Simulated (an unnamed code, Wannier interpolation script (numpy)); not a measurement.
# Strain and the Hall conductivities of MgAu

How sensitive is the Hall response of MgAu to the lattice?

Program: the unnamed code. Level of theory: PBE, plane waves, spinors with spin–orbit coupling; Wannier interpolation. Results are calculated unless marked as measured.

The database entry behind the starting cell differs from later determinations by our own check (0.1 to 0.3 % short, probably kX units), so it need not match the best structure at ambient conditions.

## 1. The starting structure

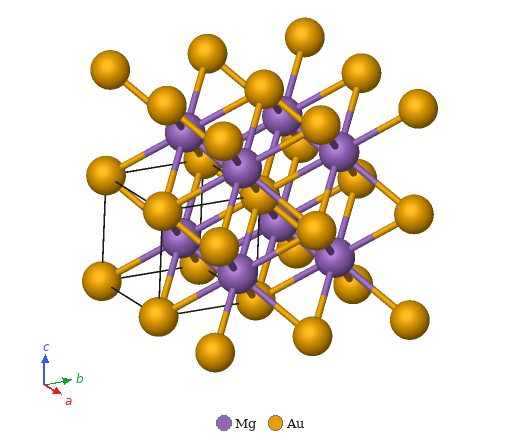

The cell as given, slightly off an axis (magnesium purple, gold orange). 2×2×2 cells are drawn. Some periodic images of atoms are drawn too.

The cell is taken from the Crystallography Open Database. 

## 2. SCF on spinors, the unnamed code

A spin Hall current needs spin–orbit coupling here, so the states are spinors from the start. The run fixes the density and the energy scale for the windows of the Wannier step. A path through the zone is solved too, as a test for the model.

Contents of input.yaml:

```yaml
crystal:
  lattice:
    - [3.259, 0.0, 0.0]
    - [0.0, 3.259, 0.0]
    - [0.0, 0.0, 3.259]
  atoms:
    - { symbol: Mg, position: [0.5, 0.5, 0.5] }
    - { symbol: Au, position: [0.0, 0.0, 0.0] }
kpoints:
  mp_grid: { grid: [7, 7, 7] }
  band_path:
    path:
      - [0.0, 0.0, 0.0]
      - [0.0, 0.5, 0.0]
      - [0.5, 0.5, 0.0]
      - [0.0, 0.0, 0.0]
      - [0.5, 0.5, 0.5]
      - [0.0, 0.5, 0.0]
    npoints: 15
scf:
  occupations: { method: fermi_dirac, width: 0.05 }
  n_extra_bands: 15
  max_iter: 120
hamiltonian:
  xc: pbe
magnetization:
  noncollinear: true
  spin_orbit: true
output:
  write_bands: true
  eigenvalues: true
checkpoint:
  write: ck
```

Launch:

```
> dft run input.yaml --threads 4 --pin off --max-ram 9216MiB --backend cpu --events-out ev --progress --plain --runs-dir out
```

Numbers of over 12 decimals in the logs are rounded to 6 here.

What it wrote:

```text
scf.n_extra_bands = 15 over 29 filled bands (N_el = 29.0): the run solves 44 bands
Engine: dft, x86_64-unknown-linux-gnu
Pseudopotentials: kind: paw_fr
Pseudopotential: Mg, paw_fr, valence charge 10, recommended cutoff 420 eV (normal), Mg.paw#standard-fr
Pseudopotential: Au, paw_fr, valence charge 19, recommended cutoff 420 eV (normal), Au.paw#standard-fr
Functional definition: PBE
[...]
k-point 0: bands = [... 25 lower, 10.2689, 10.9842, 10.9842, 18.9749, 18.9749, 20.1247, 20.1247, 20.1247, ... 11 higher]
  k-point 1: bands = [... 25 lower, 10.2407, 10.8910, 10.8910, 17.5486, 17.5486, 19.8466, 19.8466, 20.5705, ... 11 higher]
  k-point 2: bands = [... 25 lower, 10.1268, 10.7678, 10.7678, 14.7001, 14.7001, 20.8724, 20.8724, 21.7186, ... 11 higher]
  k-point 19: bands = [... 25 lower, 11.0741, 14.0744, 14.0744, 16.0256, 16.0256, 16.8400, 16.8400, 18.1766, ... 11 higher]
[key lines of the parts left out:]
SCF converged after 8 iterations
Magnetization: |M| = 0.0000 μB,  M = (+0.0000, +0.0000, +0.0000) μB
Free energy (F): -15111.887073 eV
Fermi energy:    14.438169 eV
```

Wall time 4.7 s (4 threads of Intel Xeon Platinum 8488C (Sapphire Rapids), shared host); peak memory 0.48 GiB.

This step gave:

```
Fermi energy : 14.44 eV
```

The run, held to time reversal, converged; its Fermi energy lies at 14.44 eV on this program's zero.

## 3. The Wannier set

Hall sums need up to millions of k-points, far too many to solve directly. Wannier functions carry the Hamiltonian from a coarse mesh to any point. States in the frozen window are kept exactly on the mesh, and the wide outer window gives the s and p orbitals states to project on.

Trial orbitals: Mg 3s, Mg 3p, Au 6s, Au 6p and Au 5d (26 spinor functions). The windows are counted from the Fermi energy of the run before: outer to 37.2 eV above it, frozen to 3.0 eV.

input.yaml, the sections that differ from step 2:

```yaml
kpoints:
  mp_grid: { grid: [7, 7, 7] }
checkpoint:
  read: ck
output:
  wannier:
    kmesh: [4, 4, 4]
    projections:
      - { species: Mg, l: s, shell: 3 }
      - { species: Mg, l: p, shell: 3 }
      - { species: Au, l: s, shell: 6 }
      - { species: Au, l: p, shell: 6 }
      - { species: Au, l: d, shell: 5 }
    seedname: w
    disentanglement: { window: [5.1, 51.62], frozen_window: [5.1, 17.44] }
# crystal, scf, hamiltonian, magnetization: as in step 2
```

What it wrote:

```text
Mg: the file doesn't list 3p, so it is added from the neutral free atom; the dataset's partial waves leave at most 1.8e-2 of an orbital's norm unspanned inside its sphere
Au: the file doesn't list 6p, so it is added from the neutral free atom; the dataset's partial waves leave at most 1.8e-2 of an orbital's norm unspanned inside its sphere
[...]
Crystal: 2 atoms, lattice volume = 34.614 Å³
[...]
k-point 0: bands = [... 25 lower, 10.2688, 10.9841, 10.9841, 18.9749, 18.9749, 20.1247, 20.1247, 20.1247, ... 11 higher]
  k-point 1: bands = [... 25 lower, 10.2407, 10.8909, 10.8909, 17.5486, 17.5486, 19.8466, 19.8466, 20.5705, ... 11 higher]
  k-point 2: bands = [... 25 lower, 10.1267, 10.7678, 10.7678, 14.7001, 14.7001, 20.8724, 20.8724, 21.7186, ... 11 higher]
  k-point 19: bands = [... 25 lower, 11.0740, 14.0743, 14.0743, 16.0256, 16.0256, 16.8400, 16.8400, 18.1766, ... 11 higher]
[key lines of the parts left out:]
SCF converged after 3 iterations
Magnetization: |M| = 0.0000 μB,  M = (+0.0000, +0.0000, +0.0000) μB
Free energy (F): -15111.887073 eV
Fermi energy:    14.438157 eV
```

Run time: 7 s. Hardware: 4 threads; peak memory 0.59 GiB.

The run warns that some states missed the solver's threshold; the test on the path below shows whether that reached the model.

The run wrote the overlaps, projections and energies for the next step.

## 4. Sums over the zone

The spin Berry curvature peaks sharply where spin–orbit coupling splits states near the Fermi energy, so the sum is repeated on finer meshes, and a temperature smooths the occupation step.

A script picks the subspace from the projections, lowers the spread by a short descent, and takes spin and orbital operators from the orthonormalised projections. Pairs of states closer than 0.02 eV are damped in the spin and orbital sums (the key broadening serves the optics alone). Meshes are rounded to multiples of the Wannier mesh, and the results are averaged over the point group, which imposes its zeros and equalities. The tops of the windows are set anew from the energies on the Wannier mesh. The key l_leaves_out drops the listed p shells from the orbital operator. 

Contents of berry.in:

```
seed = w
model = projections
fermi_energy = 14.43817
temperature = 300
threads = 4
electrons = 13
meshes = 32 32 32  64 64 64  96 96 96
reduce_mesh = true
outer_window = 5.1 50.89
frozen_window = 5.1 17.44
subspace_iterations = 15
spread_steps = 150
start = atomic
l_leaves_out = 2 4  # p shells of the metals
broadening = 0.1
bands_file = bands.tsv
path = 0 0 0  0 0.5 0  0.5 0.5 0  0 0 0  0.5 0.5 0.5  0 0.5 0
check_window = 1.5
```

Launch:

```
> python berry.py berry.in
```

What it wrote:

```text
Wannier interpolation of Berry-phase quantities

 bands 84, functions 26, k-points 64 (4 4 4), neighbours 6
 states in the outer window: 56 to 66; frozen: 12 to 18
 subspace: Omega_I = 21.9989 A^2 after 15 iterations; least singular value of the projections 9.16e-02; spread descent 42 steps; share on the trial orbitals 0.9824
 total spread 36.1843 A^2
   n      centre (A)                     spread (A^2)
   1    1.6295    1.6295    1.6295     1.5837
   2    1.6295    1.6295    1.6295     1.5837
   3    1.6295    1.6295    1.6295     1.6559
   4    1.6295    1.6295    1.6295     1.6559
   5    1.6295    1.6295    1.6295     1.6561
   6    1.6295    1.6295    1.6295     1.6561
[...]
sums are averaged over 96 operations of the point group (48 with time reversal)
 Fermi level of the model for 13 electrons at 300 K: 14.2706 eV (-168 meV from the typed one)

 bands on the path within 1.5 eV of the Fermi level: miss against the run's own, r.m.s. 128.2 meV, largest 350 meV (158 levels)
 model ready after 6 s

 anomalous Hall conductivity at the Fermi level (S/cm)
   mesh            T = 0: yz          zx          xy    |  T: yz          zx          xy       seconds   points summed
   32   32   32          0.0         0.0         0.0  |         0.0         0.0         0.0      11.4     32768
   64   64   64          0.0         0.0         0.0  |         0.0         0.0         0.0       3.8     10560
   96   96   96          0.0         0.0         0.0  |         0.0         0.0         0.0      10.0     29120
 mesh 32 32 32: spin Hall z:xy x:yz y:zx     366.3     366.3     366.3; orbital     154.7     154.7     154.7; Nernst   0.000   0.000   0.000
 mesh 64 64 64: spin Hall z:xy x:yz y:zx     362.6     362.6     362.6; orbital     155.9     155.9     155.9; Nernst   0.000   0.000   0.000
 mesh 96 96 96: spin Hall z:xy x:yz y:zx     363.6     363.6     363.6; orbital     156.9     156.9     156.9; Nernst   0.000   0.000   0.000
 largest part removed by the averaging on the shifted mesh 32 32 32 (noise of model and mesh): ahc 0, shc 14, ohc 6

 at the Fermi level, T = 300 K: states below 13.000, density of states 0.565 /eV a cell
[...]
plasma energies xx yy zz (eV):    8.414    8.414    8.414
[...]
spin Hall conductivity ((hbar/e) S/cm); rows current, columns field
   x         0.0        0.0        0.0
             0.0        0.0      363.6
             0.0     -363.6        0.0
   y         0.0        0.0     -363.6
             0.0        0.0        0.0
           363.6        0.0        0.0
   z         0.0      363.6        0.0
          -363.6        0.0        0.0
             0.0        0.0        0.0
 orbital (atom-centred) Hall conductivity ((hbar/e) S/cm); rows current, columns field
   x         0.0        0.0        0.0
             0.0        0.0      156.9
             0.0     -156.9        0.0
   y         0.0        0.0     -156.9
             0.0        0.0        0.0
           156.9        0.0        0.0
   z         0.0      156.9        0.0
          -156.9        0.0        0.0
             0.0        0.0        0.0
[...]
done after 31 s
```

Run time: 32 s. Hardware: 4 threads; peak memory 0.26 GiB.

The model misses the run's bands near the Fermi energy by more than 50 meV r.m.s. or 400 meV, so its sums are not taken as properties.

Numbers from this step:

| Quantity | Value |
| --- | --- |
| least singular value of the projections | 0.09156 |
| miss along the path near the Fermi energy, r.m.s. | 0.1282 eV |
| miss along the path near the Fermi energy, largest | 0.3498 eV |

## 5. The state with spin–orbit coupling, the unnamed code

The cell is changed (volume strain +0.030, counted from the unstrained cell), and the chain is run anew.

The cell differs from the one that the last finished run ended in (a 3.259 → 3.291 Å, b 3.259 → 3.291 Å, c 3.259 → 3.291 Å).

input.yaml, the sections that differ from step 3:

```yaml
crystal:
  lattice:
    - [3.29126943, 0.0, 0.0]
    - [0.0, 3.29126943, 0.0]
    - [0.0, 0.0, 3.29126943]
  atoms:
    - { symbol: Mg, position: [0.5, 0.5, 0.5] }
    - { symbol: Au, position: [0.0, 0.0, 0.0] }
kpoints:
  mp_grid: { grid: [6, 6, 6] }
  band_path:
    path:
      - [0.0, 0.0, 0.0]
      - [0.0, 0.5, 0.0]
      - [0.5, 0.5, 0.0]
      - [0.0, 0.0, 0.0]
      - [0.5, 0.5, 0.5]
      - [0.0, 0.5, 0.0]
    npoints: 15
output:
  write_bands: true
  eigenvalues: true
checkpoint:
  write: ck
# scf, hamiltonian, magnetization: as in step 3
```

Launch:

```
> dft run input.yaml --threads 4 --pin off --max-ram 9216MiB --backend cpu --events-out ev --progress --plain --runs-dir out
```

What it wrote:

```text
[...]
Crystal: 2 atoms, lattice volume = 35.653 Å³
Basis set: ecut = 420 eV, 739 PW (Γ)
Bands: 44, of which v1, the nominal top of the filled ones, is band 29 counted from 1 (28 counted from 0)
Symmetry: 48 space group operations + 48 with time reversal
[...]
k-points: 20 of 216
Projection manifold: j_resolved (fully-relativistic pseudo-atomic orbitals)
[...]
k-point 0: bands = [... 25 lower, 9.8248, 10.5219, 10.5219, 18.3756, 18.3756, 19.4955, 19.4955, 19.4955, ... 11 higher]
  k-point 1: bands = [... 25 lower, 9.7885, 10.4086, 10.4086, 16.4788, 16.4788, 19.3430, 19.3430, 20.0794, ... 11 higher]
  k-point 2: bands = [... 25 lower, 9.6510, 10.2946, 10.2946, 13.2851, 13.2851, 20.6517, 20.6517, 21.5164, ... 11 higher]
  k-point 19: bands = [... 25 lower, 10.7433, 14.8286, 14.8286, 16.2815, 16.2815, 16.2841, 16.2841, 16.2841, ... 11 higher]
[key lines of the parts left out:]
SCF converged after 8 iterations
Magnetization: |M| = 0.0000 μB,  M = (+0.0000, +0.0000, +0.0000) μB
Free energy (F): -15111.825216 eV
Fermi energy:    13.866053 eV
```

Run time: 3.3 s. Hardware: 4 threads; peak memory 0.49 GiB.

This step gave:

```
Fermi energy : 13.87 eV
```

The run, held to time reversal, converged; its Fermi energy lies at 13.87 eV on this program's zero.

## 6. Wannier functions

The Wannier step is made anew for this run.

Trial orbitals: Mg 3s, Mg 3p, Au 6s, Au 6p and Au 5d (26 spinor functions). The windows are counted from the Fermi energy of the run before: outer to 36.5 eV above it, frozen to 3.0 eV.

input.yaml, the sections that differ from step 5:

```yaml
kpoints:
  mp_grid: { grid: [6, 6, 6] }
checkpoint:
  read: ck
output:
  wannier:
    kmesh: [4, 4, 4]
    projections:
      - { species: Mg, l: s, shell: 3 }
      - { species: Mg, l: p, shell: 3 }
      - { species: Au, l: s, shell: 6 }
      - { species: Au, l: p, shell: 6 }
      - { species: Au, l: d, shell: 5 }
    seedname: w
    disentanglement: { window: [4.78, 50.32], frozen_window: [4.78, 16.87] }
# crystal, scf, hamiltonian, magnetization: as in step 5
```

What it wrote:

```text
[...]
Crystal: 2 atoms, lattice volume = 35.653 Å³
Basis set: ecut = 420 eV, 739 PW (Γ)
Bands: 44, of which v1, the nominal top of the filled ones, is band 29 counted from 1 (28 counted from 0)
Symmetry: 48 space group operations + 48 with time reversal
[...]
k-points: 20 of 216
Projection manifold: j_resolved (fully-relativistic pseudo-atomic orbitals)
[...]
k-point 0: bands = [... 25 lower, 9.8248, 10.5219, 10.5219, 18.3756, 18.3756, 19.4955, 19.4955, 19.4955, ... 11 higher]
  k-point 1: bands = [... 25 lower, 9.7885, 10.4086, 10.4086, 16.4788, 16.4788, 19.3430, 19.3430, 20.0794, ... 11 higher]
  k-point 2: bands = [... 25 lower, 9.6510, 10.2946, 10.2946, 13.2851, 13.2851, 20.6517, 20.6517, 21.5164, ... 11 higher]
  k-point 19: bands = [... 25 lower, 10.7433, 14.8286, 14.8286, 16.2815, 16.2815, 16.2841, 16.2841, 16.2841, ... 11 higher]
[key lines of the parts left out:]
SCF converged after 2 iterations
Magnetization: |M| = 0.0000 μB,  M = (+0.0000, +0.0000, +0.0000) μB
Free energy (F): -15111.825216 eV
Fermi energy:    13.866052 eV
```

Wall time 6.8 s (4 threads); peak memory 0.59 GiB.

The run warns that some states missed the solver's threshold; the test on the path below shows whether that reached the model.

The run wrote the overlaps, projections and energies for the next step.

## 7. Sums over the zone

The script again builds its own model from the overlaps and sums it.

Contents of berry.in:

```
seed = w
model = projections
fermi_energy = 13.86605
temperature = 300
threads = 4
electrons = 13
meshes = 28 28 28  64 64 64  96 96 96
reduce_mesh = true
outer_window = 4.78 49.56
frozen_window = 4.78 16.87
subspace_iterations = 15
spread_steps = 150
start = atomic
broadening = 0.1
bands_file = bands.tsv
path = 0 0 0  0 0.5 0  0.5 0.5 0  0 0 0  0.5 0.5 0.5  0 0.5 0
check_window = 1.5
```

Launch:

```
> python berry.py berry.in
```

What it wrote:

```text
Wannier interpolation of Berry-phase quantities

 bands 84, functions 26, k-points 64 (4 4 4), neighbours 6
 states in the outer window: 56 to 66; frozen: 12 to 18
 subspace: Omega_I = 22.4325 A^2 after 15 iterations; least singular value of the projections 9.60e-02; spread descent 45 steps; share on the trial orbitals 0.9835
 total spread 36.8315 A^2
   n      centre (A)                     spread (A^2)
   1    1.6456    1.6456    1.6457     1.6016
   2    1.6457    1.6456    1.6456     1.6016
   3    1.6456    1.6456    1.6456     1.7055
   4    1.6456    1.6456    1.6456     1.7055
   5    1.6456    1.6456    1.6456     1.7056
   6    1.6456    1.6456    1.6456     1.7056
[...]
sums are averaged over 96 operations of the point group (48 with time reversal)
 Fermi level of the model for 13 electrons at 300 K: 13.7081 eV (-158 meV from the typed one)

 bands on the path within 1.5 eV of the Fermi level: miss against the run's own, r.m.s. 120.5 meV, largest 328 meV (164 levels)
 model ready after 7 s

 anomalous Hall conductivity at the Fermi level (S/cm)
   mesh            T = 0: yz          zx          xy    |  T: yz          zx          xy       seconds   points summed
   28   28   28          0.0         0.0         0.0  |         0.0         0.0         0.0       7.2     21952
   64   64   64          0.0         0.0         0.0  |         0.0         0.0         0.0       3.8     10560
   96   96   96          0.0         0.0         0.0  |         0.0         0.0         0.0       9.5     29120
 mesh 28 28 28: spin Hall z:xy x:yz y:zx     366.1     366.1     366.1; orbital    -285.2    -285.2    -285.2; Nernst   0.000   0.000   0.000
 mesh 64 64 64: spin Hall z:xy x:yz y:zx     365.7     365.7     365.7; orbital    -286.4    -286.4    -286.4; Nernst   0.000   0.000   0.000
 mesh 96 96 96: spin Hall z:xy x:yz y:zx     368.4     368.4     368.4; orbital    -286.2    -286.2    -286.2; Nernst   0.000   0.000   0.000
 largest part removed by the averaging on the shifted mesh 28 28 28 (noise of model and mesh): ahc 0, shc 10, ohc 17

 at the Fermi level, T = 300 K: states below 13.000, density of states 0.594 /eV a cell
[...]
plasma energies xx yy zz (eV):    8.183    8.183    8.183
[...]
spin Hall conductivity ((hbar/e) S/cm); rows current, columns field
   x         0.0        0.0        0.0
             0.0        0.0      368.4
             0.0     -368.4        0.0
   y         0.0        0.0     -368.4
             0.0        0.0        0.0
           368.4        0.0        0.0
   z         0.0      368.4        0.0
          -368.4        0.0        0.0
             0.0        0.0        0.0
 orbital (atom-centred) Hall conductivity ((hbar/e) S/cm); rows current, columns field
   x         0.0        0.0        0.0
             0.0        0.0     -286.2
             0.0      286.2        0.0
   y         0.0        0.0      286.2
             0.0        0.0        0.0
          -286.2        0.0        0.0
   z         0.0     -286.2        0.0
           286.2        0.0        0.0
             0.0        0.0        0.0
[...]
done after 27 s
```

Elapsed: 27 s, on 4 threads; peak memory 0.26 GiB; 94 s of CPU time.

The model misses the run's bands near the Fermi energy by more than 50 meV r.m.s. or 400 meV, so its sums are not taken as properties.

This step gave:

| Property | Result |
| --- | --- |
| least singular value of the projections | 0.09605 |
| miss along the path near the Fermi energy, r.m.s. | 0.1205 eV |
| miss along the path near the Fermi energy, largest | 0.3283 eV |

## 8. Self-consistent run, the unnamed code

The cell is changed (volume strain +0.060, counted from the unstrained cell), and the chain is run anew.

The cell differs from the one that the last finished run ended in (a 3.291 → 3.323 Å, b 3.291 → 3.323 Å, c 3.291 → 3.323 Å).

input.yaml, the sections that differ from step 6:

```yaml
crystal:
  lattice:
    - [3.32291819, 0.0, 0.0]
    - [0.0, 3.32291819, 0.0]
    - [0.0, 0.0, 3.32291819]
  atoms:
    - { symbol: Mg, position: [0.5, 0.5, 0.5] }
    - { symbol: Au, position: [0.0, 0.0, 0.0] }
kpoints:
  mp_grid: { grid: [6, 6, 6] }
  band_path:
    path:
      - [0.0, 0.0, 0.0]
      - [0.0, 0.5, 0.0]
      - [0.5, 0.5, 0.0]
      - [0.0, 0.0, 0.0]
      - [0.5, 0.5, 0.5]
      - [0.0, 0.5, 0.0]
    npoints: 15
output:
  write_bands: true
  eigenvalues: true
checkpoint:
  write: ck
# scf, hamiltonian, magnetization: as in step 6
```

Launch:

```
> dft run input.yaml --threads 4 --pin off --max-ram 9216MiB --backend cpu --events-out ev --progress --plain --runs-dir out
```

What it wrote:

```text
[...]
Crystal: 2 atoms, lattice volume = 36.691 Å³
Basis set: ecut = 420 eV, 739 PW (Γ)
Bands: 44, of which v1, the nominal top of the filled ones, is band 29 counted from 1 (28 counted from 0)
Symmetry: 48 space group operations + 48 with time reversal
[...]
k-points: 20 of 216
Projection manifold: j_resolved (fully-relativistic pseudo-atomic orbitals)
[...]
k-point 0: bands = [... 25 lower, 9.4002, 10.0789, 10.0789, 17.8094, 17.8094, 18.9008, 18.9008, 18.9008, ... 11 higher]
  k-point 1: bands = [... 25 lower, 9.3677, 9.9707, 9.9707, 15.9154, 15.9154, 18.7514, 18.7514, 19.4710, ... 11 higher]
  k-point 2: bands = [... 25 lower, 9.2427, 9.8588, 9.8588, 12.7654, 12.7654, 20.0402, 20.0402, 20.8880, ... 11 higher]
  k-point 19: bands = [... 25 lower, 10.2752, 14.3744, 14.3744, 15.6202, 15.6202, 15.7896, 15.7896, 15.7896, ... 11 higher]
[key lines of the parts left out:]
SCF converged after 8 iterations
Magnetization: |M| = 0.0000 μB,  M = (+0.0000, +0.0000, +0.0000) μB
Free energy (F): -15111.822787 eV
Fermi energy:    13.365726 eV
```

Run time: 3.3 s. Hardware: 4 threads; peak memory 0.49 GiB.

Read from the output:

```yaml
fermi_energy: 13.37 eV
```

The run, held to time reversal, converged; its Fermi energy lies at 13.37 eV on this program's zero.

(Continued in part 2 of 2.)

[Logs and program files are shortened in this print: banners, set-up blocks, solver, clock and traceback lines can be left out without a mark of their own.]

[Logs are printed without paths, hosts, clocks, repeated set-up lines and the standing remarks that a program may print on its own settings, such as how far it seeks lower states.]

[Hosts, paths, dates, database ids (printed as entryN), source tags and the programs' standing remarks are cut or masked in the printed files.]

[Where a cell is said to come from a database of computed structures, the database is the Materials Project.]

[Lattice constants of own cells that a recipe calls measured were typed without a cited source.]
